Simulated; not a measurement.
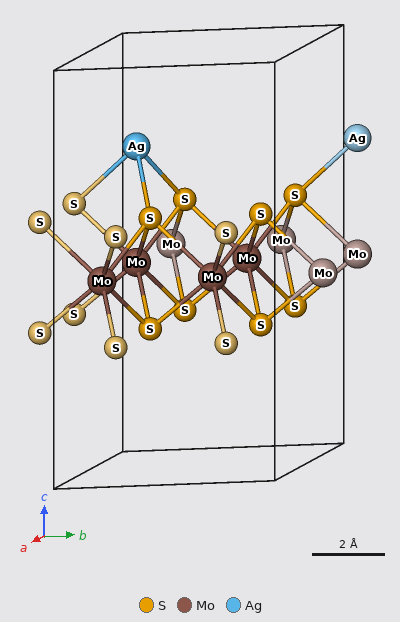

**Figure 1.** The input geometry (ball-and-stick view of the cell of the calculation, with the vacuum cut short, seen slightly off an axis; neighbours outside the cell are drawn fainter). An atom can appear more than once, as a periodic image. Near neighbours in the periodic cell (some may lie outside the picture): S has 3 Mo at 2.40 Å; Mo has 6 S at 2.40 Å; S has 1 Ag at 2.50 Å and 3 Mo at 2.40 Å; Ag has 3 S at 2.50 Å.

AgMo₄S₈: geometry relaxation (part 1 of 3)

System: AgMo₄S₈ (slab, 13 atoms in the cell).
Method: DFT PBE+D3(BJ), scalar-relativistic, plane waves, PAW, spin-polarised.

The structure derives from an entry of the Crystallography Open Database. It belongs to a series of runs on one base structure; here: Ag at a top Mo site, atoms relaxed.

The program's output
```
Engine: dft, aarch64-unknown-linux-gnu
Pseudopotentials: kind: paw
Pseudopotential: S, paw, valence charge 6, recommended cutoff 420 eV (normal), S.paw
Pseudopotential: Mo, paw, valence charge 14, recommended cutoff 420 eV (normal), Mo.paw
Pseudopotential: Ag, paw, valence charge 19, recommended cutoff 420 eV (normal), Ag.paw
Functional definition: PBE
  parameter kappa = 0.804
  parameter beta = 0.06672455060314922
  exchange = pbe_x(kappa = kappa, mu = beta*pi^2/3)
  correlation = pbe_c(beta = beta)
Crystal: 13 atoms, lattice volume = 787.551 Å³
Basis set: ecut = 420 eV, 15425 PW (Γ), exchange–correlation on 90×90×320 points (8 copies of the dense FFT grid, shifted against one another)
Bands: 75, of which v1, the nominal top of the filled ones, is band 62 counted from 1 (61 counted from 0)
Symmetry: 6 space group operations
k-points: 7 of 36 (time reversal used)
Non-local potential: S, projectors of the file, l = 0: 2, l = 1: 2, l = 2: 2
Non-local potential: Mo, projectors of the file, l = 0: 3, l = 1: 2, l = 2: 2, l = 3: 1
Non-local potential: Ag, projectors of the file, l = 0: 3, l = 1: 2, l = 2: 2, l = 3: 1
PAW form: soft (Blöchl's): semilocal exchange-correlation on the pseudo side does not see the compensation charge
PAW one-centre angular grid: S, 110 points (default); XC on 64 Gauss nodes
PAW one-centre angular grid: Mo, 590 points (default); XC on 64 Gauss nodes
PAW one-centre angular grid: Ag, 590 points (default); XC on 64 Gauss nodes
Initial density: superposition of atomic densities (neutral atoms: chi_scale 0, normalization atom)
Starting moments: Σ|m| = 1 μB on 1 of 13 sites
Initial wavefunctions: pseudopotential atomic-orbital guess
Functional: x = pbe(κ = 0.804, μ = 0.2195149727645171), c = pbe(β = 0.06672455060314922)
SCF iter   1: F=—  HF=-34649.706608 eV  |F-HF|=—  |Δ(HF+E_count)|=         —  Δρ=2.58e-2 (↑2.58e-2 ↓2.30e-2)  dr2=2.48e1  dr2_m=6.71e-1  M=0.062 μB ∫|m|=0.117 μB  β_m=0.30  ethr=3.10e-3  p=-0.000 e·Å  D=-5.79e-7 V/Å  ΔV_dip=0.00 eV  dr2_dipole=5.34e-1  V_vac-E_F(+/−)=4.48/4.48 eV  ⟨swp⟩=8.3  Hψ=4965  notcnv=0
efield: sawtooth ramp at fractional position 0.9800 (placed from the atoms, in the widest stretch of the axis that holds none; the zero of the levels goes with the place), width 0.0400; the density the first Hamiltonian is built on has a dipole p = -0.000 e·Å; the dipole correction subtracts the counter field D = -5.79e-7 V/Å, which shifts the + side's vacuum level by +0.00 eV against the − side's; the planar-averaged density in the ramp window peaks in size at 1.9e-6 e/Å³
preconditioner: auto → Resta (q_TF=auto, 2.002 Å⁻¹)  ε∞=3.2  [insulator: Δε(μ)=0.058 eV  Ē_g=8.203 eV  σ=0.050 eV  W_gap=0.55  n_scr=86 (ndim 8)  ℏωp=12.1 eV  f_vac=0.668  D(μ)=2.80/eV (n_scr^D=4)  ε∞_Penn≈3.2  vacuum switching on, ρ_ref=4.9e-3 e/Å³]
spin=Collinear: Resta preconditioning applied to the charge; magnetization (m = ρ↑ − ρ↓) channel mixes plain (no charge-response kernel on spin).
SCF iter   2: F=—  HF=-34644.704119 eV  |F-HF|=—  |Δ(HF+E_count)|=    5.00e0  Δρ=1.14e-2 (↑1.14e-2 ↓1.09e-2)  dr2=3.68e0  dr2_m=3.66e-1  M=0.023 μB ∫|m|=0.078 μB  β_m=0.30  ethr=3.10e-3  p=0.244 e·Å  D=5.61e-2 V/Å  ΔV_dip=-1.28 eV  dr2_dipole=1.78e-3  V_vac-E_F(+/−)=4.17/5.45 eV  ⟨swp⟩=3.0  Hψ=2153  notcnv=0  defer=93  κ⁻¹=1.0e0(r=1)
SCF iter   3: F=—  HF=-34644.110687 eV  |F-HF|=—  |Δ(HF+E_count)|=   5.93e-1  Δρ=8.06e-3 (↑7.60e-3 ↓8.06e-3)  dr2=1.09e0  dr2_m=1.93e-1  M=0.040 μB ∫|m|=0.075 μB  β_m=0.30  ethr=2.99e-3  p=0.246 e·Å  D=5.65e-2 V/Å  ΔV_dip=-1.29 eV  dr2_dipole=7.01e-5  V_vac-E_F(+/−)=3.81/5.11 eV  ⟨swp⟩=2.5  Hψ=1353  notcnv=0  defer=95  κ⁻¹=4.8e-2(r=2)
SCF iter   4: F=—  HF=-34643.896829 eV  |F-HF|=—  |Δ(HF+E_count)|=   2.14e-1  Δρ=4.77e-3 (↑4.49e-3 ↓4.77e-3)  dr2=1.55e-1  dr2_m=1.02e-1  M=0.035 μB ∫|m|=0.054 μB  β_m=0.30  ethr=8.87e-4  p=0.242 e·Å  D=5.56e-2 V/Å  ΔV_dip=-1.27 eV  dr2_dipole=5.31e-3  V_vac-E_F(+/−)=3.59/4.86 eV  ⟨swp⟩=2.4  Hψ=1635  notcnv=0  defer=98  κ⁻¹=3.8e-3(r=3)
SCF iter   5: F=—  HF=-34643.892840 eV  |F-HF|=—  |Δ(HF+E_count)|=   3.99e-3  Δρ=3.13e-3 (↑3.13e-3 ↓2.94e-3)  dr2=4.20e-2  dr2_m=5.35e-2  M=0.027 μB ∫|m|=0.038 μB  β_m=0.30  ethr=1.26e-4  p=0.196 e·Å  D=4.49e-2 V/Å  ΔV_dip=-1.03 eV  dr2_dipole=1.14e-5  V_vac-E_F(+/−)=3.64/4.66 eV  ⟨swp⟩=2.1  Hψ=1592  notcnv=0  defer=100  κ⁻¹=2.3e-3(r=4)
SCF iter   6: F=—  HF=-34643.897035 eV  |F-HF|=—  |Δ(HF+E_count)|=   4.19e-3  Δρ=2.13e-3 (↑2.13e-3 ↓1.99e-3)  dr2=9.85e-3  dr2_m=2.80e-2  M=0.021 μB ∫|m|=0.030 μB  β_m=0.30  ethr=3.41e-5  p=0.183 e·Å  D=4.20e-2 V/Å  ΔV_dip=-0.96 eV  dr2_dipole=2.10e-4  V_vac-E_F(+/−)=3.63/4.59 eV  ⟨swp⟩=2.2  Hψ=1438  notcnv=0  defer=100  κ⁻¹=3.8e-4(r=5)
SCF iter   7: F=—  HF=-34643.899900 eV  |F-HF|=—  |Δ(HF+E_count)|=   2.87e-3  Δρ=1.45e-3 (↑1.44e-3 ↓1.45e-3)  dr2=1.70e-3  dr2_m=1.48e-2  M=0.017 μB ∫|m|=0.023 μB  β_m=0.34  ethr=8.01e-6  p=0.171 e·Å  D=3.93e-2 V/Å  ΔV_dip=-0.90 eV  dr2_dipole=8.34e-6  V_vac-E_F(+/−)=3.64/4.54 eV  ⟨swp⟩=2.1  Hψ=1355  notcnv=0  defer=104
Mixer restart at iter 7: flushing history
spin-set hold released at iteration 7 (site moments contracting): the magnetisation degrees of freedom join the quasi-Newton model from the next iteration; the mixer history was flushed
SCF iter   8: F=—  HF=-34643.901550 eV  |F-HF|=—  |Δ(HF+E_count)|=   1.65e-3  Δρ=9.95e-4 (↑9.90e-4 ↓9.95e-4)  dr2=7.89e-4  dr2_m=6.97e-3  M=0.013 μB ∫|m|=0.018 μB  β_m=0.40  ethr=1.38e-6  p=0.170 e·Å  D=3.90e-2 V/Å  ΔV_dip=-0.89 eV  dr2_dipole=5.87e-6  V_vac-E_F(+/−)=3.63/4.53 eV  ⟨swp⟩=2.2  Hψ=1338  notcnv=0  defer=104  κ⁻¹=1.0e0(r=1)
density mixer auto → broyden: gapped, with many states about μ (density of states about μ 0.62 of a free-electron gas's, 86 screened modes)
SCF iter   9: F=—  HF=-34643.903228 eV  |F-HF|=—  |Δ(HF+E_count)|=   1.68e-3  Δρ=1.26e-4 (↑1.26e-4 ↓1.11e-4)  dr2=2.32e-4  dr2_m=8.23e-5  M=0.004 μB ∫|m|=0.006 μB  β_m=0.64  ethr=6.41e-7  p=0.166 e·Å  D=3.82e-2 V/Å  ΔV_dip=-0.87 eV  dr2_dipole=6.14e-7  V_vac-E_F(+/−)=3.63/4.50 eV  ⟨swp⟩=2.1  Hψ=1604  notcnv=0  defer=104  κ⁻¹=5.0e-2(r=2)
SCF iter  10: F=—  HF=-34643.903278 eV  |F-HF|=—  |Δ(HF+E_count)|=   5.08e-5  Δρ=3.67e-5 (↑3.65e-5 ↓3.67e-5)  dr2=7.53e-5  dr2_m=8.17e-7  M=0.002 μB ∫|m|=0.003 μB  β_m=0.73  ethr=1.88e-7  p=0.166 e·Å  D=3.81e-2 V/Å  ΔV_dip=-0.87 eV  dr2_dipole=4.27e-6  V_vac-E_F(+/−)=3.63/4.50 eV  ⟨swp⟩=2.1  Hψ=1268  notcnv=0  defer=104  κ⁻¹=6.6e-3(r=3)
SCF iter  11: F=—  HF=-34643.903297 eV  |F-HF|=—  |Δ(HF+E_count)|=   1.87e-5  Δρ=2.50e-5 (↑2.33e-5 ↓2.50e-5)  dr2=3.99e-5  dr2_m=1.38e-7  M=0.001 μB ∫|m|=0.002 μB  β_m=0.56  ethr=3.25e-8  p=0.165 e·Å  D=3.78e-2 V/Å  ΔV_dip=-0.86 eV  dr2_dipole=7.29e-8  V_vac-E_F(+/−)=3.63/4.49 eV  ⟨swp⟩=14.5  Hψ=5051  notcnv=0  κ⁻¹=2.8e-3(r=4)
SCF iter  12: F=—  HF=-34643.903311 eV  |F-HF|=—  |Δ(HF+E_count)|=   1.34e-5  Δρ=1.19e-5 (↑1.19e-5 ↓1.08e-5)  dr2=5.57e-6  dr2_m=2.13e-7  M=-0.000 μB ∫|m|=0.001 μB  β_m=0.47  ethr=3.24e-8  p=0.164 e·Å  D=3.76e-2 V/Å  ΔV_dip=-0.86 eV  dr2_dipole=4.82e-8  V_vac-E_F(+/−)=3.63/4.49 eV  ⟨swp⟩=6.0  Hψ=3958  notcnv=0  κ⁻¹=1.3e-4(r=5)
SCF iter  13: F=-34643.903311 eV  HF=-34643.903311 eV  |F-HF|=1.22e-7  |Δ(HF+E_count)|=   7.85e-7  Δρ=4.05e-6 (↑3.89e-6 ↓4.05e-6)  dr2=6.87e-7  dr2_m=4.73e-8  M=-0.000 μB ∫|m|=0.001 μB  ethr=4.53e-9  p=0.163 e·Å  D=3.75e-2 V/Å  ΔV_dip=-0.86 eV  dr2_dipole=1.35e-8  V_vac-E_F(+/−)=3.63/4.48 eV  ⟨swp⟩=4.0  Hψ=3370  notcnv=0
WARN: the starting moments were not kept: the SCF closed with an absolute magnetisation of 6.8e-4 μB, where they sum to 1 μB in size (1 site). That is at most 0.1 of that sum. Measured as dr2_m measures the in/out step, that magnetisation stands 2.0e-8 eV from none, at or under the dr2_threshold of 4.0e-5 eV: it is no larger than a step whose dr2_m would equal this threshold. The system may hold no moment; this SCF shows only that its start led to no more than that. To try another start: raise the starting moments (crystal.atoms[].spin, magnetization.per_species, magnetization.initial_magnetization, or on a non-collinear deck that types none of these the spinor_matrix: blocks that start its atoms; where the total moment is fixed, keep their sum and leave initial_magnetization as it is; typed ones take the place of any that the run laid by itself, positive ones on a crystal's lanthanoids without a Hubbard term where scf.initial_density.shell_occupations: [] is typed) or, if the notice of its spin-set hold's release reads "site moments contracting" or "site moments show no strong build", lengthen the hold (scf.mixing.spin_hold: { on: { confirm: 4 } }). Each may lead to a state that holds a moment. A second SCF, from the converged charge density, with the starting moments and any scf.initial_density.shell_occupations laid on it anew, would have followed, and was not run: the deck does not ask for one (magnetization.retry_lost_moments is false, the default). To let it run, set magnetization.retry_lost_moments: true and run the deck again, where that key's refused combinations let it; where memory then withholds it, that run's warning says so.
SCF 1 converged in 13 iterations: F = -34643.903311 eV  dr2 = 6.87e-7
  greatest PAW one-centre occupation: 1.000 electrons in one spin orbital (limit 2), on the Ag atom at site 12 (counted from 0), in its partial waves of l = 0
relax step   1: F+E_penalty+E_count = -34643.90331146 eV  Δ(F+E_penalty+E_count) = +0.000e0 eV  max|allowed force component| = 1.018e0 eV/Å  Δτ_max = 0.0000 Å  (13 SCF iters, dr2 threshold 4.00e-5 eV, accepted)
Initial density: handed on by an earlier stage of this run
Starting moments: Σ|m| = 1 μB on 1 of 13 sites; this step starts from the density that it was given
Initial wavefunctions: those handed on with the density
iter 1 solved again at ethr=2.55e-5 eV; its pass at ethr=3.10e-3 eV (dr2=3.14e-2 eV) is discarded
```

The PBE+D3(BJ) relaxation behind this (13 atoms in its input) took 1.9 min (wall time) on 4 threads of Arm Neoverse V2, with a peak memory of 1.9 GiB. Launch command: `dft run input.yaml --threads 4 --pin off --max-ram 8847MiB --backend cpu --events-out ev --progress --plain --runs-dir out`. The host was shared, so the time is rough. The program was a development build.
